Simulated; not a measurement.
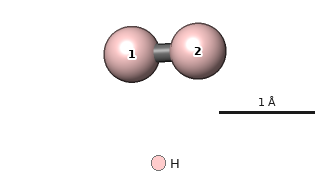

*The starting structure (ball-and-stick view, seen at a tilt; atoms are numbered from 1 in the order of the input).*

Bond lengths as drawn: H–H 0.75 Å.

# Run report: H2, geometry relaxation

The run: geometry relaxation of H2. Method and program: RKS PBE0-D4/def2-TZVP.

Figures and captions count atoms from 1; the log counts them from 0 in places.

The program's output
```
Functional definition: PBE0
  name "PBE0"
  cite "Adamo & Barone, J. Chem. Phys. 110, 6158 (1999) doi:10.1063/1.478522"
  cite "Perdew, Burke & Ernzerhof, Phys. Rev. Lett. 77, 3865 (1996) doi:10.1103/PhysRevLett.77.3865"
  parent pbe
  parameter a = 0.25
  parameter kappa = 0.804
  parameter beta = 0.06672455060314922
  exchange = (1 - a)*pbe_x(kappa = kappa, mu = beta*pi^2/3) + a*exact_x
  correlation = pbe_c(beta = beta)
88 factors; their error is unknown
mean field evaluation 1: about -31.7045 eV, gradient 5.0e0 eV
mean field evaluation 2: about -31.7888 eV, gradient 7.4e-1 eV
mean field evaluation 4: about -31.7886 eV, gradient 6.0e-2 eV
mean field evaluation 8: about -31.7886 eV, gradient 1.7e-5 eV
mean field -31.78864056 eV, -1.1682109936 hartree, gradient 1.7e-5 eV, S^2 0.000000; 0 other end points of the search recorded, 0 dependent functions left out
the calculation of the forces begins
reference -31.78865643 eV, -1.1682115767 hartree; 1, 1 occupied and 11, 11 virtual orbitals, 88 factors
relax step   1: F+E_penalty+E_count = -31.79024737 eV  Δ(F+E_penalty+E_count) = +0.000e0 eV  max|allowed force component| = 2.774e-2 eV/Å  Δτ_max = 0.0000 Å  (15 SCF iters, accepted)
these checks for a lower state are left out or cut short: starts, cluster_reference, orbital_swaps, neighbouring_geometries, increment
88 factors; their error is unknown
mean field -31.78865274 eV, -1.1682114412 hartree, gradient 5.7e-5 eV, S^2 0.000000; 0 other end points of the search recorded, 0 dependent functions left out
the calculation of the forces begins
reference -31.78866861 eV, -1.1682120242 hartree; 1, 1 occupied and 11, 11 virtual orbitals, 88 factors
relax step   2: F+E_penalty+E_count = -31.79025929 eV  Δ(F+E_penalty+E_count) = -1.192e-5 eV  max|allowed force component| = 6.955e-4 eV/Å  Δτ_max = 0.0004 Å  (12 SCF iters, accepted)
88 factors; their error is unknown
mean field evaluation 16: about -31.7887 eV, gradient 5.7e-5 eV
mean field -31.78865274 eV, -1.1682114412 hartree, gradient 5.7e-5 eV, S^2 0.000000; 1 other end points of the search recorded, 0 dependent functions left out
the calculation of the forces begins
reference -31.78866861 eV, -1.1682120242 hartree; 1, 1 occupied and 11, 11 virtual orbitals, 88 factors
Total energy: -31.79027515 eV, -1.1682710637 hartree
Atom 0 at     2.194022     1.275337    -0.280909 Å, force    -0.000104     0.000212     0.000695 eV/Å
Atom 1 at     2.088490     1.490594     0.425665 Å, force     0.000104    -0.000212    -0.000695 eV/Å
Dipole moment:     0.000000    -0.000000    -0.000000 e Å
```

Trajectory as extended XYZ (Å, eV, eV/Å), 2 frames, from step=1 to step=2
```
2
Properties=species:S:1:pos:R:3:forces:R:3 step=1 energy=-31.79025
H     2.1941    1.2752   -0.2813   -0.0041   0.0085   0.0277
H     2.0884    1.4907    0.4260    0.0041  -0.0085  -0.0277
2
Properties=species:S:1:pos:R:3:forces:R:3 step=2 energy=-31.79026
H     2.1940    1.2753   -0.2809   -0.0001   0.0002   0.0007
H     2.0885    1.4906    0.4257    0.0001  -0.0002  -0.0007
```

This output came from the following input.

Input file
```yaml
crystal:
  periodic: [false, false, false]
  atoms:
    - {symbol: H, position_ang: [2.194078, 1.275223, -0.281285]}
    - {symbol: H, position_ang: [2.088434, 1.490708, 0.426041]}
basis:
  gaussian: {orbitals: def2-TZVP}
hamiltonian: {xc: pbe0, dispersion: d4}
relax: {f_tol: 0.005, max_steps: 200}
```

Run as:
```bash
dft run in.yaml --threads 8 --pin off --events-out ev --progress --plain --max-ram 19148MiB
```

Summary

| quantity | value |
| --- | --- |
| outcome | converged |
| total energy | −31.7903 eV |
| mean-field energy | −31.7887 eV |
| dispersion energy | −0.0016 eV |
| SCF solution under orbital rotations | stable |
| largest force (length of the vector) at the end | 0.001 eV/Å |
| dipole moment | 0.00 D |
| hardware | 8 threads of Intel Xeon @ 2.90GHz, 31 GiB of memory available, shared host |
| peak memory | 0.54 GiB |

The PBE0-D4/def2-TZVP relaxation behind this (2 atoms in its input) took 0.15 s of wall time on 8 threads of Intel Xeon Platinum 8375C. The machine was shared with other jobs. The program was a development build.
